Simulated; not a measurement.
**BaTiO3: single-point calculation**

BaTiO3 (10 atoms in the cell), computed with DFT PBE+U, scalar-relativistic, plane waves, PAW, PAW set soft_1, Ueff = 4 eV on Ti d, no spin polarisation.

The structure derives from an entry of the Crystallography Open Database. Figures and captions count atoms from 1; the log counts them from 0 in places.

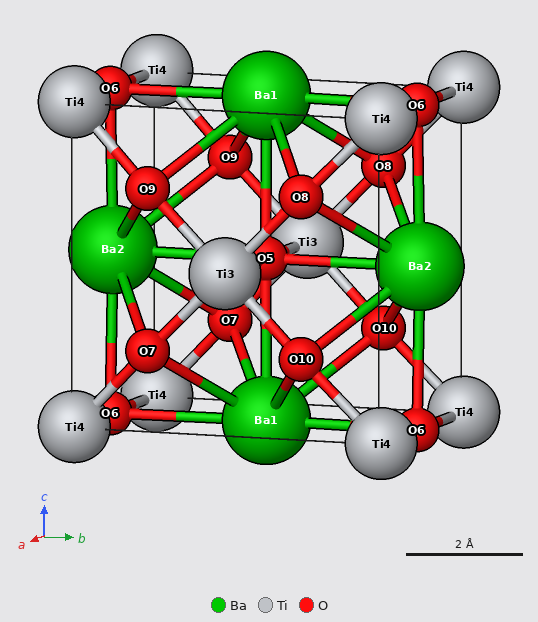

The input geometry (ball-and-stick view of the cell of the calculation, seen slightly off an axis; atoms are numbered from 1 in the order of the input). An atom can appear more than once, as a periodic image.

**Input**
```yaml
crystal:
  lattice:
    - [-4.0288515463, 0.0, 0.0]
    - [0.0, 4.0288515463, 4.0288515463]
    - [0.0, 4.0288515463, -4.0288515463]
  atoms:
    - { symbol: Ba, position: [0.4996326148, 0.5, 0.0] }
    - { symbol: Ba, position: [0.4996326148, 0.0, 0.5] }
    - { symbol: Ti, position: [1.0037161178, 0.5, 0.5] }
    - { symbol: Ti, position: [0.9691653287, 0.0, 0.0] }
    - { symbol: O, position: [0.5095967175, 0.5, 0.5] }
    - { symbol: O, position: [0.5344853237, 0.0, 0.0] }
    - { symbol: O, position: [0.0108400374, 0.25, 0.25] }
    - { symbol: O, position: [0.0108400374, 0.75, 0.75] }
    - { symbol: O, position: [0.0108400374, 0.25, 0.75] }
    - { symbol: O, position: [0.0108400374, 0.75, 0.25] }
basis:
  ecutwfc: 520.0
kpoints:
  mp_grid: { grid: [8, 6, 6] }
hamiltonian:
  xc: pbe
  pseudopotentials: { kind: paw, paw: { folder: soft_1 } }
  hubbard: { sites: [{ species: Ti, l: d, u_eff: 4.0 }] }
scf:
  occupations: { method: gaussian, width: 0.05 }
output:
  forces: true
  stress: true
  eigenvalues: true
  write_density: true
  write_potential: true
  elf: true
  volumetric_format: npy
```

Launched with:
```bash
dft run input.yaml --threads 4 --pin off --max-ram 8192MiB --backend cpu --events-out ev --progress --plain --runs-dir out
```

**Output**
```
Ba: projections on atomic orbitals take those of the free atom [Kr 4d10] 5s2 5p6 6s2, of charge +0.00 (hamiltonian.pseudopotentials.projection_atoms); the dataset's partial waves leave at most 1.0e-5 of an orbital's norm unspanned inside its sphere
Ti: projections on atomic orbitals take those of the free atom [Ne] 3s2 3p6 3d2 4s2, of charge +0.00 (hamiltonian.pseudopotentials.projection_atoms); the dataset's partial waves leave at most 4.5e-7 of an orbital's norm unspanned inside its sphere
O: projections on atomic orbitals take those of the free atom [He] 2s2 2p4, of charge +0.00 (hamiltonian.pseudopotentials.projection_atoms); the dataset's partial waves leave at most 1.9e-8 of an orbital's norm unspanned inside its sphere
Engine: dft, x86_64-unknown-linux-gnu
Pseudopotentials: kind: paw
Pseudopotential: Ba, paw, valence charge 10, recommended cutoff 420 eV (normal), [file]
Pseudopotential: Ti, paw, valence charge 12, recommended cutoff 420 eV (normal), [file]
Pseudopotential: O, paw, valence charge 6, recommended cutoff 420 eV (normal), [file]
Functional definition: PBE
  parameter kappa = 0.804
  parameter beta = 0.06672455060314922
  exchange = pbe_x(kappa = kappa, mu = beta*pi^2/3)
  correlation = pbe_c(beta = beta)
Crystal: 10 atoms, lattice volume = 130.790 Å³
Basis set: ecut = 520 eV, 3531 PW (Γ), exchange–correlation on 60×90×90 points (8 copies of the dense FFT grid, shifted against one another)
Bands: 50, of which v1, the nominal top of the filled ones, is band 40 counted from 1 (39 counted from 0)
Symmetry: 8 space group operations
Space group: P4mm (ITA 99), of the structure as read, at distance tolerance 5.1e-5 Å
k-points: 50 of 288 (time reversal used)
Non-local potential: Ba, projectors of the file, l = 0: 3, l = 1: 2, l = 2: 2, l = 3: 2
Non-local potential: Ti, projectors of the file, l = 0: 3, l = 1: 2, l = 2: 3, l = 3: 1
Non-local potential: O, projectors of the file, l = 0: 2, l = 1: 2, l = 2: 1
PAW form: soft (Blöchl's): semilocal exchange-correlation on the pseudo side does not see the compensation charge
PAW one-centre angular grid: Ba, 194 points (default); XC on 64 Gauss nodes
PAW one-centre angular grid: Ti, 590 points (default); XC on 64 Gauss nodes
PAW one-centre angular grid: O, 110 points (default); XC on 64 Gauss nodes
Initial density: superposition of atomic densities (chi_scale 0.1, normalization cell, long waves of neutral atoms under a Hubbard term (reshape's long-wave potential 0.00 eV rms, cloud 2.81 Å wide))
Initial wavefunctions: pseudopotential atomic-orbital guess
Functional: x = pbe(κ = 0.804, μ = 0.2195149727645171), c = pbe(β = 0.06672455060314922)
SCF iter   1: F=—  HF=-20313.848417 eV  |F-HF|=—  |Δ(HF+E_count)|=         —  Δρ=5.97e-2  dr2=6.82e0  ethr=3.10e-3  ⟨swp⟩=8.0  Hψ=10475  notcnv=0
preconditioner: auto → Resta (q_TF=auto, 2.514 Å⁻¹)  ε∞=5.3  [insulator: Δε(μ)=3.388 eV  Ē_g=12.117 eV  σ=0.050 eV  W_gap=1.00  n_scr=38 (ndim 8)  ℏωp=25.2 eV  f_vac=0.000  D(μ)=0.00/eV (n_scr^D=0)  ε∞_Penn≈5.3]
SCF iter   2: F=—  HF=-20312.647739 eV  |F-HF|=—  |Δ(HF+E_count)|=    1.20e0  Δρ=3.00e-2  dr2=1.22e0  ethr=3.10e-3  ⟨swp⟩=3.5  Hψ=5852  notcnv=0  defer=142
SCF iter   3: F=—  HF=-20312.529049 eV  |F-HF|=—  |Δ(HF+E_count)|=   1.19e-1  Δρ=1.44e-2  dr2=3.36e-1  ethr=1.52e-3  ⟨swp⟩=2.2  Hψ=3839  notcnv=0  defer=142
SCF iter   4: F=—  HF=-20312.515071 eV  |F-HF|=—  |Δ(HF+E_count)|=   1.40e-2  Δρ=7.26e-3  dr2=6.42e-2  ethr=4.20e-4  ⟨swp⟩=2.4  Hψ=4387  notcnv=0  defer=140
SCF iter   5: F=—  HF=-20312.514190 eV  |F-HF|=—  |Δ(HF+E_count)|=   8.81e-4  Δρ=1.69e-3  dr2=3.58e-3  ethr=8.03e-5  ⟨swp⟩=2.3  Hψ=4456  notcnv=0  defer=126
SCF iter   6: F=—  HF=-20312.515634 eV  |F-HF|=—  |Δ(HF+E_count)|=   1.44e-3  Δρ=1.03e-3  dr2=1.43e-3  ethr=4.47e-6  ⟨swp⟩=2.1  Hψ=4496  notcnv=0  defer=126
SCF iter   7: F=—  HF=-20312.515596 eV  |F-HF|=—  |Δ(HF+E_count)|=   3.83e-5  Δρ=3.61e-4  dr2=1.90e-4  ethr=1.79e-6  ⟨swp⟩=2.0  Hψ=4032  notcnv=0  defer=126
SCF iter   8: F=—  HF=-20312.515601 eV  |F-HF|=—  |Δ(HF+E_count)|=   4.77e-6  Δρ=1.12e-4  dr2=1.48e-5  ethr=2.38e-7  ⟨swp⟩=2.1  Hψ=4077  notcnv=0  defer=123
SCF iter   9: F=—  HF=-20312.515598 eV  |F-HF|=—  |Δ(HF+E_count)|=   2.62e-6  Δρ=6.04e-5  dr2=4.61e-6  ethr=1.85e-8  ⟨swp⟩=2.1  Hψ=3491  notcnv=0  defer=121
SCF iter  10: F=—  HF=-20312.515598 eV  |F-HF|=—  |Δ(HF+E_count)|=   3.56e-7  Δρ=1.11e-5  dr2=1.72e-7  ethr=5.76e-9  ⟨swp⟩=2.0  Hψ=3735  notcnv=0  defer=121
SCF iter  11: F=-20312.515598 eV  HF=-20312.515598 eV  |F-HF|=1.83e-8  |Δ(HF+E_count)|=   1.06e-7  Δρ=6.79e-6  dr2=6.57e-8  ethr=1.25e-10  ⟨swp⟩=17.1  Hψ=18145  notcnv=0
SCF 1 converged in 11 iterations: F = -20312.515598 eV  dr2 = 6.57e-8
  greatest PAW one-centre occupation: 0.999 electrons in one spin orbital (limit 2), on the Ti atom at site 2 (counted from 0), in its partial waves of l = 0
```

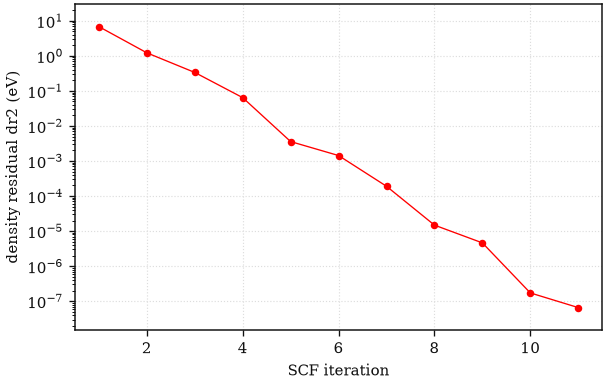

Convergence of the self-consistent field: density residual dr2 against the SCF iteration. The residual falls at every step.

```
SCF converged after 11 iterations
Free energy (F): -20312.515598 eV
Harris-Foulkes:  -20312.515598 eV  (|F-HF|=1.83e-8)
Internal energy: -20312.515598 eV  (E = F + TS)
E sigma→0 (E₀):  -20312.515598 eV
Fermi energy:    11.399562 eV
--- Per-component energies (eV) ---
  E_band       = -309.275038
  E_kinetic    = 1890.773704
  E_local      = -4414.946972  (includes V_loc(G=0)·N_el)
  E_nonlocal   = 612.904420
  E_hartree    = 1691.357822
  E_xc         = -1065.579136
  E_vxc        = -1105.026382  (∫ρ·V_xc dr)
  E_hubbard    = 6.737770  (on-site DFT+U / exact-exchange correction)
  E_vhub       = 4.683478  (the Hubbard potential's part of the band-sum identity)
  E_paw        = -13444.204760  (= ΣΔE_a)
  E_vpaw       = -680.374935  (= ΣTr[D̂ρ^β])
  E_aug_tail   = 0.001181  (compensation charges beyond the density's cutoff)
  E_ewald      = -5589.559627
  E_smearing   = -0.000000  (= −TS)
  E_closure    = -0.000000  (closes the sum)
  Σ components = -20312.515598   (vs F -20312.515598, Δ=0.00e0)
--- Forces (eV/Å), atoms counted from 1 ---
  atom   1  Ba     0.04693681     0.00000000     0.00000000
  atom   2  Ba     0.04693681     0.00000000    -0.00000000
  atom   3  Ti     0.10739555    -0.00000000     0.00000000
  atom   4  Ti    -1.56263888    -0.00000000     0.00000000
  atom   5  O     -0.08941733     0.00000000     0.00000000
  atom   6  O      1.50489354     0.00000000     0.00000000
  atom   7  O     -0.01353695     0.04066798     0.00000000
  atom   8  O     -0.01353695    -0.04066798     0.00000000
  atom   9  O     -0.01353695     0.00000000     0.04066798
  atom  10  O     -0.01353695     0.00000000    -0.04066798
  max |Σ_I F_I| component: 4.13e-5 eV/Å
--- Stress (GPa, compression-positive) ---
        5.418981       0.000000      -0.000000
        0.000000       0.714732       0.000000
        0.000000       0.000000       0.714732
  P = ⅓ Tr σ = 2.2828 GPa (22.828 kbar)
--- Band table (eV; the first three rows and the last of 50) ---
  k-point 0: bands = ["-47.5430", "-47.2481", "-23.7237", "-23.7237", "-23.7115", "-23.5895", "-23.4397", "-23.4397", "-14.6019", "-14.4045", "-6.7457", "-6.4042", "-5.9266", "-5.8945", "-5.8945", "-5.8157", "0.1488", "0.1488", "0.2125", "0.2125", "0.2299", "0.5813", "5.8533", "6.4962", "6.5279", "7.6586", "7.6586", "7.7660", "7.8175", "7.8175", "8.2311", "8.7497", "8.7497", "9.1188", "9.2323", "9.2323", "9.8276", "9.9503", "9.9503", "10.1947", "12.5540", "12.7281", "12.7281", "13.9526", "14.0486", "14.0892", "14.0892", "14.3076", "14.8743", "15.2334"]
  k-point 1: bands = ["-47.5431", "-47.2481", "-23.7235", "-23.7233", "-23.7115", "-23.5895", "-23.4401", "-23.4399", "-14.5878", "-14.4167", "-6.7625", "-6.4550", "-5.9532", "-5.8884", "-5.8377", "-5.8201", "0.1509", "0.2124", "0.2148", "0.2532", "0.2829", "0.5569", "5.9696", "6.6154", "6.6333", "7.5543", "7.6579", "7.6781", "7.7602", "7.7999", "8.3157", "8.6453", "8.6883", "9.0305", "9.0514", "9.2250", "9.5698", "9.8356", "9.8664", "10.1151", "12.7337", "12.7881", "12.8156", "13.9561", "13.9938", "14.1555", "14.2157", "14.2908", "14.8981", "15.4873"]
  k-point 2: bands = ["-47.5431", "-47.2482", "-23.7231", "-23.7226", "-23.7115", "-23.5895", "-23.4409", "-23.4403", "-14.5499", "-14.4510", "-6.7999", "-6.5403", "-5.9446", "-5.8729", "-5.8322", "-5.7980", "0.1555", "0.2119", "0.3126", "0.3608", "0.4240", "0.4922", "6.2579", "6.8596", "7.0531", "7.1239", "7.5282", "7.5979", "7.7019", "7.9091", "8.1528", "8.5061", "8.5144", "8.7713", "8.9620", "9.0443", "9.2192", "9.6295", "9.7309", "9.9268", "12.8993", "13.0697", "13.1675", "13.6820", "13.8153", "13.9692", "14.3331", "14.9204", "15.0111", "16.1229"]
  k-point 49: bands = ["-47.5423", "-47.2473", "-23.7491", "-23.7222", "-23.7222", "-23.6295", "-23.4376", "-23.4376", "-14.4060", "-14.4060", "-6.2996", "-6.1732", "-6.1714", "-5.9220", "-5.8923", "-5.8923", "0.0878", "0.1854", "0.1953", "0.1953", "0.5369", "0.5785", "5.7981", "5.9019", "6.2876", "6.2876", "6.3474", "6.4827", "7.5137", "7.5137", "7.8095", "7.8490", "8.3649", "8.3649", "9.3483", "9.3594", "9.3750", "9.3750", "10.0495", "10.0495", "13.8926", "13.9999", "13.9999", "14.1045", "14.4022", "14.4022", "14.7670", "14.8135", "17.4886", "17.6294"]
Occupation matrices written to [file]
```

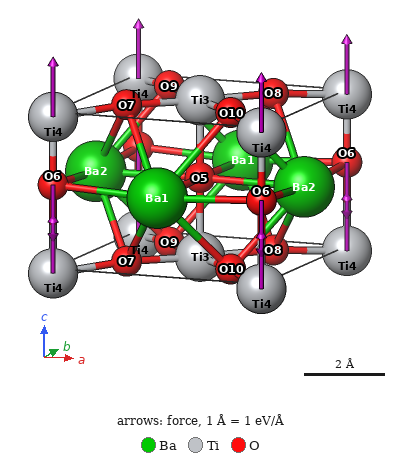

Forces on the atoms as pink arrows (ball-and-stick view of the cell of the calculation, set on other vectors, seen slightly off an axis; atoms are numbered from 1 in the order of the input); the smallest are left out. The largest act on Ti4 (1.56 eV/Å); O6 (1.50 eV/Å). The geometry is not a stationary point of this energy.

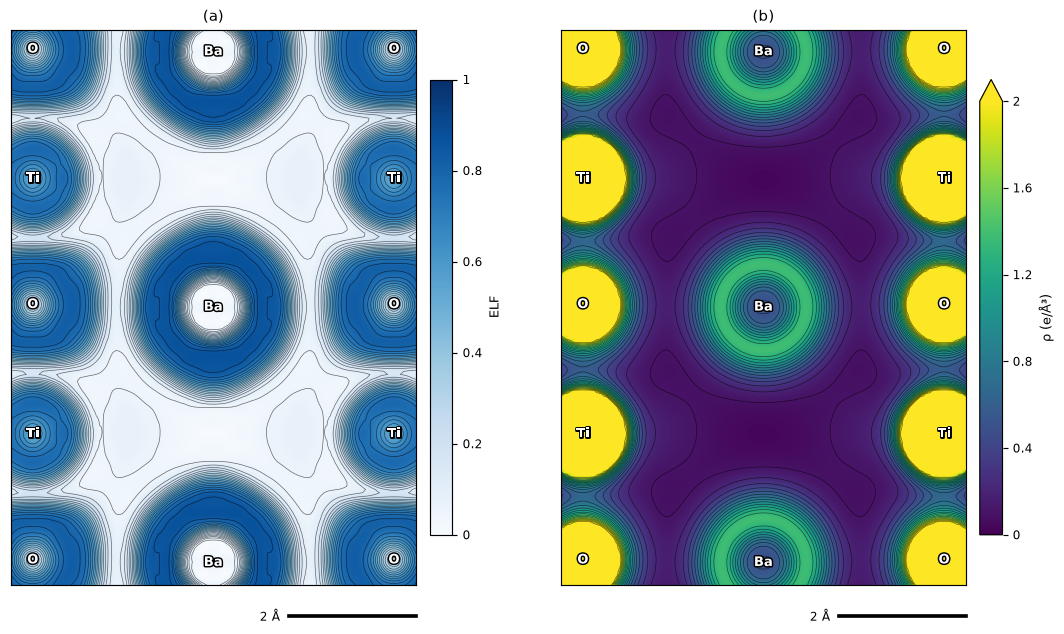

(a) ELF; (b) valence electron density on the (010) plane of the conventional cell. Ti–O (1.99 Å): ρ is about 0.66 e/Å³ halfway; the ELF is about 0.20 at the midpoint. Away from the nuclei the density in this plane falls to 0.03 e/Å³ at its lowest. The strong features right at Ba and Ti lie inside the PAW spheres (semicore, d or f shells) and say nothing about bonding. The fields are those of the smooth PAW valence density.

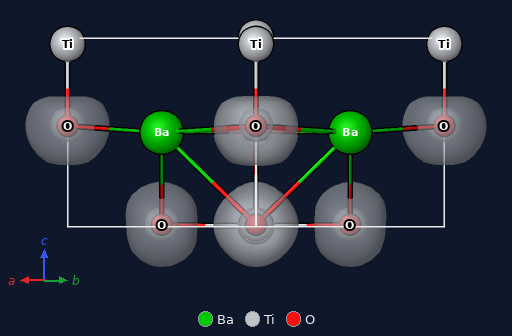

Isosurface of the ELF at 0.7 (grey), seen along [110]. Core shells and regions of very low density are left out. Sticks mark near contacts. The outline is the cell set on symmetry axes. Along the contacts the grid gives the following. Ti–O (1.75 Å): the ELF is about 0.30 at the midpoint. Ba–O (2.82 Å): the ELF is about 0.15 at the midpoint (ionic bonding with no shared pair).

**Summary**

```json
{"quantity": "outcome", "value": "converged"}
{"quantity": "space group (tolerance 0.01 Å)", "value": "P4mm (99)"}
{"quantity": "electrons treated", "value": "80"}
{"quantity": "free energy", "value": "−20312.5156 eV"}
{"quantity": "Fermi energy", "value": "11.400 eV"}
{"quantity": "gap on the k-point mesh", "value": "2.31 eV"}
{"quantity": "pressure", "value": "2.28 GPa"}
{"quantity": "largest force (length of the vector)", "value": "1.563 eV/Å"}
{"quantity": "hardware", "value": "4 threads of AMD EPYC (Zen 5), 16 GiB of memory available, shared host"}
{"quantity": "wall time", "value": "5.8 s (CPU time 23 s)"}
{"quantity": "peak memory", "value": "0.96 GiB"}
```
